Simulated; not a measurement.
YbCrO₄: single-point calculation

- system: YbCrO₄ (I4₁/amd, 12 atoms in the cell)
- method: DFT PBE+U, scalar-relativistic, plane waves, PAW, Ueff = 6 eV on Yb f; Ueff = 5 eV on Cr d; Ueff = 7 eV on O p, spin-polarised

The structure derives from an entry of the Crystallography Open Database. It belongs to a series of runs on one base structure; here: band edges sought over the zone. Figures and captions count atoms from 1; the log counts them from 0 in places.

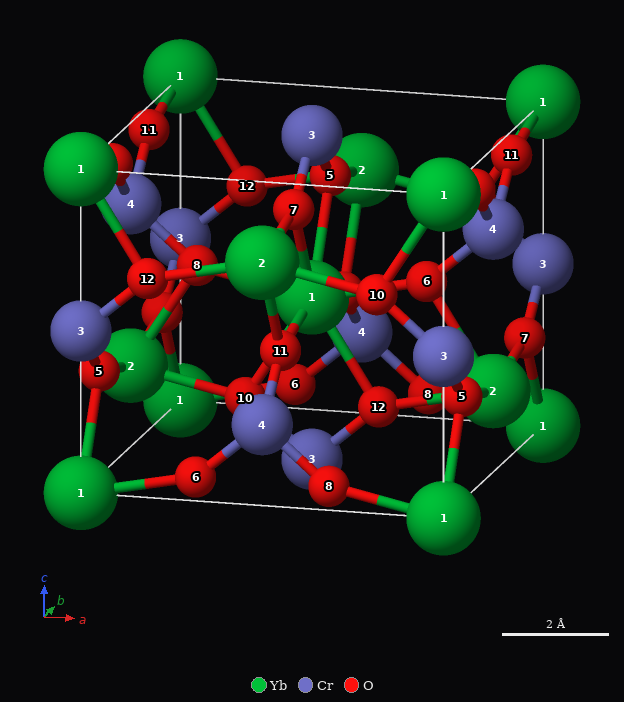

**Figure 1.** The structure as given in the input (ball-and-stick view of the cell 2 times as large as that of the calculation, set on its symmetry axes, seen slightly off an axis; atoms are numbered from 1 in the order of the input). An atom can appear more than once, as a periodic image.

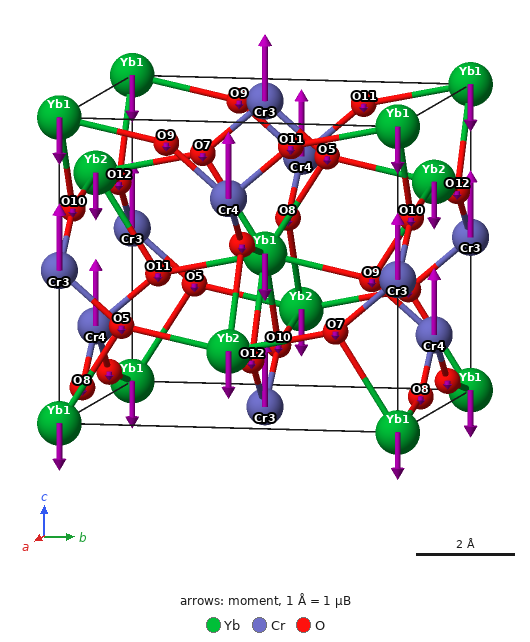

**Figure 2.** Magnetic moments of the sites as pink arrows (ball-and-stick view of the cell 2 times as large as that of the calculation, set on its symmetry axes, seen slightly off an axis; atoms are numbered from 1 in the order of the input); small moments hardly show. The run is collinear, so the axis drawn is arbitrary. Site moments: Cr3, Cr4 (1.39 μB); Yb1, Yb2 (−0.99 μB); all 8 O atoms (−0.18 μB). They are counted near the atoms and needn't add up to the moment of the cell.

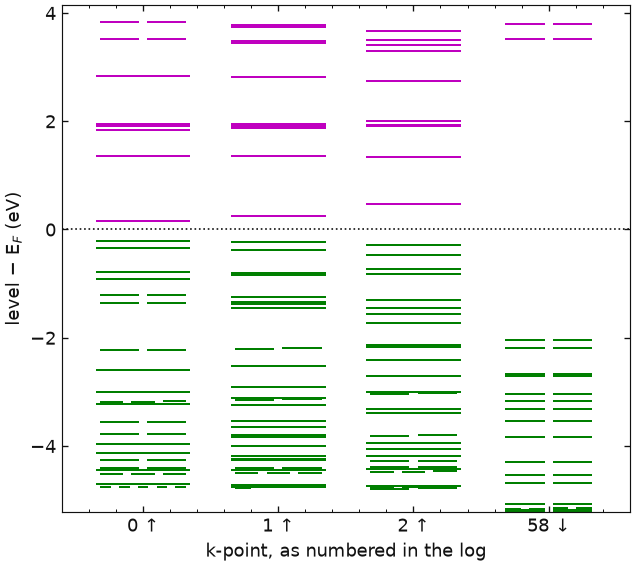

**Figure 3.** Kohn–Sham levels near the Fermi level (dotted) at the few k-points that the log prints; levels within 0.02 eV of each other stand side by side. Among these points the highest filled and lowest empty levels are 0.37 eV apart; the gap on the full mesh, 0.31 eV, has an edge at a point that isn't printed.

The input that produced these results follows, with the program's output.

### Input
```yaml
crystal:
  lattice:
    - [-3.5639046519, 3.5639046519, 3.1738513022]
    - [3.5639046519, -3.5639046519, 3.1738513022]
    - [3.5639046519, 3.5639046519, -3.1738513022]
  atoms:
    - { symbol: Yb, position: [0.0, 0.0, 0.0], spin: -1.09 }
    - { symbol: Yb, position: [0.75, 0.25, 0.5], spin: -1.09 }
    - { symbol: Cr, position: [0.5, 0.5, 0.0], spin: 1.53 }
    - { symbol: Cr, position: [0.25, 0.75, 0.5], spin: 1.53 }
    - { symbol: O, position: [0.50773072, 0.3237843836, 0.1839463363], spin: -0.2 }
    - { symbol: O, position: [0.0737843836, 0.3898380473, 0.3160536637], spin: -0.2 }
    - { symbol: O, position: [0.1398380473, 0.3237843836, 0.8160536637], spin: -0.2 }
    - { symbol: O, position: [0.0737843836, 0.75773072, 0.6839463363], spin: -0.2 }
    - { symbol: O, position: [0.24226928, 0.9262156164, 0.3160536637], spin: -0.2 }
    - { symbol: O, position: [0.6762156164, 0.49226928, 0.8160536637], spin: -0.2 }
    - { symbol: O, position: [0.6101619527, 0.9262156164, 0.6839463363], spin: -0.2 }
    - { symbol: O, position: [0.6762156164, 0.8601619527, 0.1839463363], spin: -0.2 }
basis:
  ecutwfc: 420
  xc_grid: 2
kpoints:
  mp_grid: { grid: [8, 8, 8] }
  band_path: { path: [VBM, CBM], npoints: 2 }
hamiltonian:
  xc: pbe
  hubbard:
    sites:
      - { species: Yb, l: f, u_eff: 6.0 }
      - { species: Cr, l: d, u_eff: 5.0 }
      - { species: O, l: p, u_eff: 7.0 }
scf:
  occupations: { method: gaussian, width: 0.02 }
  lower_state_search: "off"
output:
  forces: true
  stress: true
  eigenvalues: true
  populations: true
  hubbard: { sites: [{ species: Yb, l: f }] }
magnetization:
  spin_polarized: true
checkpoint:
  read: start.run
  write: ck
  compress: false
  write_wavefunctions: false
  write_every: 100000
```

Run as:
```bash
dft run input.yaml --threads 8 --pin off --max-ram 14336MiB --backend cpu --events-out ev --progress --plain --runs-dir out
```

### What the program printed
```
Warning: checkpoint.read: spin seed differs: saved 681673b6966d…, current 544cd4c96207…; the loaded state replaces the seed-built initial guess (but the starting_ns of a DFT+U solve that opens without the state's occupation matrices), so the run may converge into the producing seed's basin, or, where the symmetry group that follows from this deck's starting moments and starting_ns does not hold the saved magnetisation, lose that magnetisation at its first build. Where atoms have moved since the state was saved, this difference can also decide whether moments are moved with them. A self-consistent run of this deck without the state starts from its starting moments and, under a DFT+U term, its starting_ns
Yb: projections on atomic orbitals take those of the free atom [Kr 4d10] 4f14 5s2 5p6 5d0 6s2, of charge +0.00 (hamiltonian.pseudopotentials.projection_atoms); the dataset's partial waves leave at most 1.5e-4 of an orbital's norm unspanned inside its sphere
Cr: projections on atomic orbitals take those of the free atom [Ne] 3s2 3p6 3d5 4s1, of charge +0.00 (hamiltonian.pseudopotentials.projection_atoms); the dataset's partial waves leave at most 7.0e-7 of an orbital's norm unspanned inside its sphere
O: projections on atomic orbitals take those of the free atom [He] 2s2 2p4, of charge +0.00 (hamiltonian.pseudopotentials.projection_atoms); the dataset's partial waves leave at most 1.9e-8 of an orbital's norm unspanned inside its sphere
Engine: dft, aarch64-unknown-linux-gnu
Pseudopotentials: kind: paw
Pseudopotential: Yb, paw, valence charge 24, recommended cutoff 420 eV (normal), Yb.paw
Pseudopotential: Cr, paw, valence charge 14, recommended cutoff 420 eV (normal), Cr.paw
Pseudopotential: O, paw, valence charge 6, recommended cutoff 420 eV (normal), O.paw
Functional definition: PBE
  parameter kappa = 0.804
  parameter beta = 0.06672455060314922
  exchange = pbe_x(kappa = kappa, mu = beta*pi^2/3)
  correlation = pbe_c(beta = beta)
Crystal: 12 atoms, lattice volume = 161.250 Å³
Basis set: ecut = 420 eV, 3111 PW (Γ), exchange–correlation on 80×80×80 points (8 copies of the dense FFT grid, shifted against one another)
Bands: 79, of which v1, the nominal top of the filled ones, is band 62 counted from 1 (61 counted from 0)
Symmetry: 16 space group operations
Space group: I41/amd (ITA 141), of the structure as read, at distance tolerance 5.4e-5 Å
Magnetic group: BNS 141.551 (UNI 1211), of the structure as read, at distance tolerance 5.4e-5 Å
k-points: 59 of 512
Non-local potential: Yb, projectors of the file, l = 0: 3, l = 1: 2, l = 2: 2, l = 3: 3
Non-local potential: Cr, projectors of the file, l = 0: 3, l = 1: 2, l = 2: 3, l = 3: 1
Non-local potential: O, projectors of the file, l = 0: 2, l = 1: 2, l = 2: 1
PAW form: soft (Blöchl's): semilocal exchange-correlation on the pseudo side does not see the compensation charge
PAW one-centre angular grid: Yb, 590 points (default); XC on 64 Gauss nodes
PAW one-centre angular grid: Cr, 590 points (default); XC on 64 Gauss nodes
PAW one-centre angular grid: O, 110 points (default); XC on 64 Gauss nodes
Initial density: read from a saved state, or passed on in memory by an earlier SCF of this step, an earlier step, the calling program or the single point that the run made first
Stability of the state it starts from, as read at its close in the collinear treatment: not read negative (Ritz values of 1 − χ₀K, real part plus size of imaginary part, from 0.84 to 4.4, by its mixing steps under the symmetry group of the SCF that read it); its run was given moments
Starting moments: Σ|m| = 6.84 μB on 12 of 12 sites; this step starts from the density that it was given
Initial wavefunctions: pseudopotential atomic-orbital guess
Functional: x = pbe(κ = 0.804, μ = 0.2195149727645171), c = pbe(β = 0.06672455060314922)
iter 1 solved again at ethr=5.40e-8 eV; its pass at ethr=3.10e-3 eV (dr2=6.70e-5 eV) is discarded
SCF iter   1: F=—  HF=-38856.775404 eV  |F-HF|=—  |Δ(HF+E_count)|=         —  Δρ=3.40e-7 (↑3.40e-7 ↓3.11e-7)  dr2=4.19e-10  dr2_m=7.48e-12  M=0.000 μB ∫|m|=7.502 μB  β_m=0.30  ethr=5.40e-8  ⟨swp⟩=4.5  Hψ=76032  notcnv=0
eigensolver tolerance schedule: the retry pair's looser diagonalisation over-reported the residual by 159814.55 of it (diagonalisation noise at an unbounded share of the residual, at the tolerance the schedule requests for it); recorded, not acted on — ethr = c·dr2/N_el stays at c = 1.0e-1
preconditioner: auto → Resta (q_TF=auto, 2.611 Å⁻¹)  ε∞=6.3  [insulator: Δε(μ)=0.309 eV  Ē_g=12.998 eV  σ=0.020 eV  W_gap=1.00  n_scr=46 (ndim 8)  ℏωp=29.8 eV  f_vac=0.141  D(μ)=0.00/eV (n_scr^D=0)  ε∞_Penn≈6.3]
spin=Collinear: Resta preconditioning applied to the charge; magnetization (m = ρ↑ − ρ↓) channel mixes plain (no charge-response kernel on spin).
SCF iter   2: F=-38856.775404 eV  HF=-38856.775404 eV  |F-HF|=8.22e-10  |Δ(HF+E_count)|=   4.34e-7  Δρ=4.45e-7 (↑4.45e-7 ↓2.33e-7)  dr2=6.73e-10  dr2_m=2.74e-11  M=0.000 μB ∫|m|=7.502 μB  ethr=1.00e-12  ⟨swp⟩=8.7  Hψ=46110  notcnv=0
SCF 1 converged in 2 iterations: F = -38856.775404 eV  dr2 = 6.73e-10
  greatest PAW one-centre occupation: 1.000 electrons in one spin orbital (limit 2), on the Cr atom at site 3 (counted from 0), in its partial waves of l = 0
NSCF: frozen V_eff on 30 k-points
NSCF: frozen V_eff on 30 k-points
NSCF: frozen V_eff on 30 k-points
NSCF: frozen V_eff on 30 k-points
NSCF: frozen V_eff on 10 k-points
NSCF: frozen V_eff on 9 k-points
NSCF: frozen V_eff on 14 k-points
NSCF: frozen V_eff on 5 k-points
NSCF: frozen V_eff on 14 k-points
NSCF: frozen V_eff on 4 k-points
NSCF: frozen V_eff on 4 k-points
NSCF: frozen V_eff on 3 k-points
SCF converged after 2 iterations
Magnetization: 0.0000 μB (62.0000 up, 62.0000 down)
Absolute magnetization: 7.5071 μB (∫|ρ↑−ρ↓|, with the PAW one-centre terms)
Spin contamination: 2.7067 ħ² per cell (⟨S²⟩ above its minimum at these occupations)
Per-site moments (μB) at R_I (Å): [(-0.9885039972453241, 0.9491387557799077), (-0.9885039972453239, 0.9491387557799077), (1.3932644812807295, 0.7109206939102648), (1.3932644812807293, 0.7109206939102646), (-0.17951466751969117, 0.7109206939102648), (-0.17951466751969114, 0.710920693910265), (-0.17951466751969122, 0.7109206939102648), (-0.17951466751969108, 0.7109206939102649), (-0.1795146675196912, 0.7109206939102646), (-0.17951466751969114, 0.7109206939102648), (-0.17951466751969128, 0.7109206939102649), (-0.1795146675196913, 0.7109206939102648)]
Free energy (F): -38856.775404 eV
Harris-Foulkes:  -38856.775404 eV  (|F-HF|=8.22e-10)
Internal energy: -38856.775404 eV  (E = F + TS)
E sigma→0 (E₀):  -38856.775404 eV
Fermi energy:    6.737486 eV
--- Per-component energies (eV) ---
  E_band       = -989.387670
  E_kinetic    = 2819.905345
  E_local      = -19231.628479  (includes V_loc(G=0)·N_el)
  E_nonlocal   = 1528.418376
  E_hartree    = 8008.137364
  E_xc         = -1210.792803
  E_vxc        = -1534.375574  (∫ρ·V_xc dr)
  E_hubbard    = 33.000784  (on-site DFT+U / exact-exchange correction)
  E_vhub       = -170.541990  (the Hubbard potential's part of the band-sum identity)
  E_paw        = -18294.167554  (= ΣΔE_a)
  E_vpaw       = -417.462280  (= ΣTr[D̂ρ^β])
  E_aug_tail   = 0.020742  (compensation charges beyond the density's cutoff)
  E_ewald      = -12509.669179
  E_smearing   = -0.000000  (= −TS)
  E_closure    = 0.000000  (closes the sum)
  Σ components = -38856.775404   (vs F -38856.775404, Δ=0.00e0)
--- Forces (eV/Å), atoms counted from 1 ---
  atom   1  Yb    -0.00000000     0.00000000     0.00000000
  atom   2  Yb    -0.00000000    -0.00000000     0.00000000
  atom   3  Cr     0.00000000     0.00000000     0.00000000
  atom   4  Cr     0.00000000     0.00000000     0.00000000
  atom   5  O     -0.00000000    -0.00251923     0.00001262
  atom   6  O      0.00251923     0.00000000     0.00001262
  atom   7  O      0.00000000     0.00251923     0.00001262
  atom   8  O     -0.00251923    -0.00000000     0.00001262
  atom   9  O     -0.00000000     0.00251923    -0.00001262
  atom  10  O      0.00251923     0.00000000    -0.00001262
  atom  11  O      0.00000000    -0.00251923    -0.00001262
  atom  12  O     -0.00251923     0.00000000    -0.00001262
  max |Σ_I F_I| component: 1.39e-17 eV/Å
--- Stress (GPa, compression-positive) ---
       -0.014555       0.000000       0.000000
        0.000000      -0.014555       0.000000
        0.000000       0.000000      -0.038398
  P = ⅓ Tr σ = -0.0225 GPa (-0.225 kbar)
--- Band table (eV; the first three rows and the last of 118) ---
  k-point 0 ↑: bands = ["-66.7036", "-66.7024", "-44.4921", "-44.4739", "-38.0693", "-38.0693", "-38.0678", "-38.0678", "-37.7983", "-37.7967", "-16.4239", "-16.4239", "-16.3871", "-16.3680", "-16.2820", "-16.2820", "-9.1439", "-8.3960", "-8.1090", "-8.0217", "-8.0217", "-8.0017", "-7.9420", "-7.9420", "0.2257", "0.9253", "1.9703", "1.9714", "1.9714", "1.9756", "1.9756", "2.0323", "2.2169", "2.2208", "2.2208", "2.2909", "2.3268", "2.3268", "2.4743", "2.4764", "2.5990", "2.7729", "2.9534", "2.9534", "3.1744", "3.1744", "3.5077", "3.5449", "3.5449", "3.5615", "3.7344", "4.1477", "4.5172", "4.5172", "5.3841", "5.3841", "5.5204", "5.5204", "5.8277", "5.9460", "6.3940", "6.5214", "6.8904", "8.0997", "8.5778", "8.6460", "8.6817", "9.5773", "10.2515", "10.2515", "10.5695", "10.5695", "13.4314", "14.5863", "14.6459", "14.7726", "14.7726", "15.6354", "15.6392"]
  k-point 1 ↑: bands = ["-66.7033", "-66.7019", "-44.4912", "-44.4744", "-38.0694", "-38.0693", "-38.0679", "-38.0679", "-37.7982", "-37.7966", "-16.4261", "-16.4188", "-16.3919", "-16.3609", "-16.2879", "-16.2822", "-9.1058", "-8.3976", "-8.1162", "-8.0331", "-8.0237", "-8.0086", "-7.9773", "-7.9269", "0.2678", "0.9175", "1.9568", "1.9717", "1.9752", "1.9763", "1.9860", "2.0074", "2.2303", "2.2306", "2.2319", "2.2962", "2.3320", "2.3330", "2.4726", "2.5024", "2.5507", "2.7395", "2.9084", "2.9459", "3.0816", "3.2061", "3.4869", "3.5921", "3.5976", "3.6205", "3.8282", "4.2064", "4.5265", "4.5417", "5.2772", "5.3549", "5.4020", "5.4965", "5.8959", "5.9309", "6.3577", "6.5068", "6.9802", "8.0991", "8.6167", "8.6468", "8.6798", "9.5533", "10.1834", "10.2182", "10.4724", "10.5237", "13.5974", "14.5671", "14.6235", "14.7767", "14.7942", "15.5530", "15.7309"]
  k-point 2 ↑: bands = ["-66.7024", "-66.7009", "-44.4889", "-44.4760", "-38.0695", "-38.0691", "-38.0683", "-38.0682", "-37.7978", "-37.7964", "-16.4294", "-16.4043", "-16.4034", "-16.3440", "-16.3045", "-16.2845", "-8.9975", "-8.4151", "-8.1266", "-8.0636", "-8.0627", "-8.0608", "-7.9807", "-7.9104", "0.3843", "0.8879", "1.9410", "1.9548", "1.9726", "1.9774", "1.9787", "1.9984", "2.2522", "2.2577", "2.2714", "2.3122", "2.3463", "2.3471", "2.4502", "2.4664", "2.5447", "2.6759", "2.7951", "2.9192", "2.9306", "3.3413", "3.4250", "3.6950", "3.7088", "3.7280", "4.0334", "4.3293", "4.5606", "4.5960", "5.0178", "5.1815", "5.2792", "5.4320", "5.9059", "6.0071", "6.2562", "6.4567", "7.2097", "8.0740", "8.6492", "8.6719", "8.7345", "9.4769", "10.0251", "10.1455", "10.2394", "10.4051", "14.0327", "14.5200", "14.5721", "14.8292", "14.8649", "15.3979", "15.5777"]
  k-point 58 ↓: bands = ["-64.7525", "-64.7525", "-44.9058", "-44.9058", "-36.3249", "-36.3249", "-36.3218", "-36.3218", "-35.5912", "-35.5912", "-16.7357", "-16.7357", "-16.6634", "-16.6634", "-16.5632", "-16.5632", "-8.9989", "-8.9989", "-8.3351", "-8.3351", "-8.2566", "-8.2566", "-8.2162", "-8.2162", "0.3563", "0.3563", "1.4762", "1.4762", "1.5217", "1.5217", "1.5450", "1.5450", "1.5776", "1.5776", "1.5874", "1.5874", "1.6621", "1.6621", "2.0568", "2.0568", "2.2056", "2.2056", "2.4370", "2.4370", "2.8976", "2.8976", "3.2022", "3.2022", "3.4275", "3.4275", "3.5741", "3.5741", "3.7004", "3.7004", "4.0254", "4.0254", "4.0610", "4.0610", "4.5424", "4.5424", "4.6889", "4.6889", "10.2541", "10.2541", "10.5355", "10.5355", "11.1078", "11.1078", "11.1240", "11.1240", "11.5266", "11.5266", "14.2265", "14.2265", "14.8440", "14.8440", "15.0438", "15.0438", "15.2459"]
Occupation matrices written to [file]
--- Löwdin populations: 12 sites ---
  site symbol       q [e]    m [muB]
     0     Yb     22.7863    -0.9314
     1     Yb     22.7863    -0.9314
     2     Cr     12.3177     1.8041
     3     Cr     12.3177     1.8041
     4      O      6.6538    -0.2297
     5      O      6.6538    -0.2297
     6      O      6.6538    -0.2297
     7      O      6.6538    -0.2297
     8      O      6.6538    -0.2297
     9      O      6.6538    -0.2297
    10      O      6.6538    -0.2297
    11      O      6.6538    -0.2297
  spilling = 0.004529 (of n_electrons = 124.000000)
--- Occupation matrices: 2 shells (run DFT+U table (all-electron-ortho-atomic); ε = 6.97e-3) ---
  Yb0 f_4F: site group D2d (-42m)
  Yb0 f_4F up     Tr n = 5.9872  λ = 0.003 0.997 0.997 0.997 0.997 0.997 0.998  [xyz 1.00 A2(1.00) | 6× z3 0.17 E(0.67)]
  Yb0 f_4F dn     Tr n = 6.9790  λ = 0.996 0.997 0.997 0.997 0.997 0.997 0.997  [7× z3 0.14 E(0.57)]
  Yb1 f_4F: site group D2d (-42m)
  Yb1 f_4F up     Tr n = 5.9872  λ = 0.003 0.997 0.997 0.997 0.997 0.997 0.998  [xyz 1.00 A2(1.00) | 6× z3 0.17 E(0.67)]
  Yb1 f_4F dn     Tr n = 6.9790  λ = 0.996 0.997 0.997 0.997 0.997 0.997 0.997  [7× z3 0.14 E(0.57)]
  Tr n, λ and their labels are of the run-group-symmetrised matrices; stabiliser: 16 of 32 elements of G0×{1,Θ} (closed), max defect 3.8e-15 at τ = 1.5e-3
```

### File populations.tsv
```
# site	symbol	l	j	q_up	q_dn
# orbitals = lowdin
# n_electrons = 124.000000
# spilling = 0.004529
# projection_atom_Yb: [Kr 4d10] 4f14 5s2 5p6 5d0 6s2
# projection_atom_Cr: [Ne] 3s2 3p6 3d5 4s1
# projection_atom_O: [He] 2s2 2p4
0	Yb	0_5S	-	0.981909	0.981554
0	Yb	0_6S	-	0.177881	0.163593
0	Yb	1_5P	-	2.985222	2.985914
0	Yb	2_5D	-	0.791201	0.746144
0	Yb	3_4F	-	5.991262	6.981627
1	Yb	0_5S	-	0.981909	0.981554
1	Yb	0_6S	-	0.177881	0.163593
1	Yb	1_5P	-	2.985222	2.985914
1	Yb	2_5D	-	0.791201	0.746144
1	Yb	3_4F	-	5.991262	6.981627
2	Cr	0_3S	-	0.991423	0.991414
2	Cr	0_4S	-	0.167005	0.149266
2	Cr	1_3P	-	2.982871	2.985971
2	Cr	2_3D	-	2.919571	1.130159
3	Cr	0_3S	-	0.991423	0.991414
3	Cr	0_4S	-	0.167005	0.149266
3	Cr	1_3P	-	2.982871	2.985971
3	Cr	2_3D	-	2.919571	1.130159
4	O	0_2S	-	0.851457	0.853043
4	O	1_2P	-	2.360589	2.588717
5	O	0_2S	-	0.851457	0.853043
5	O	1_2P	-	2.360589	2.588717
6	O	0_2S	-	0.851457	0.853043
6	O	1_2P	-	2.360589	2.588717
7	O	0_2S	-	0.851457	0.853043
7	O	1_2P	-	2.360589	2.588717
8	O	0_2S	-	0.851457	0.853043
8	O	1_2P	-	2.360589	2.588717
9	O	0_2S	-	0.851457	0.853043
9	O	1_2P	-	2.360589	2.588717
10	O	0_2S	-	0.851457	0.853043
10	O	1_2P	-	2.360589	2.588717
11	O	0_2S	-	0.851457	0.853043
11	O	1_2P	-	2.360589	2.588717
```

### Results in brief

| quantity | value |
| --- | --- |
| outcome | converged |
| space group (tolerance 0.01 Å) | I4₁/amd (141) |
| electrons treated | 124 |
| free energy | −38856.7754 eV |
| Fermi energy | 6.737 eV |
| gap on the k-point mesh | 0.31 eV |
| gap on the band path | 0.31 eV |
| net moment of the cell | 0.00 μB |
| integrated absolute moment | 7.51 μB |
| pressure | −0.02 GPa |
| largest force (length of the vector) | 0.003 eV/Å |
| hardware | 8 threads of Arm Neoverse V1, 24 GiB of memory available, shared host |
| wall time | 32 s (CPU time 4 min) |
| peak memory | 1.9 GiB |

### Remarks

The electronic state found may not be the lowest one. Warnings of the run: the state was not tested for a lower one. DFT+U on an f shell has many self-consistent states, and spin–orbit coupling is left out here.
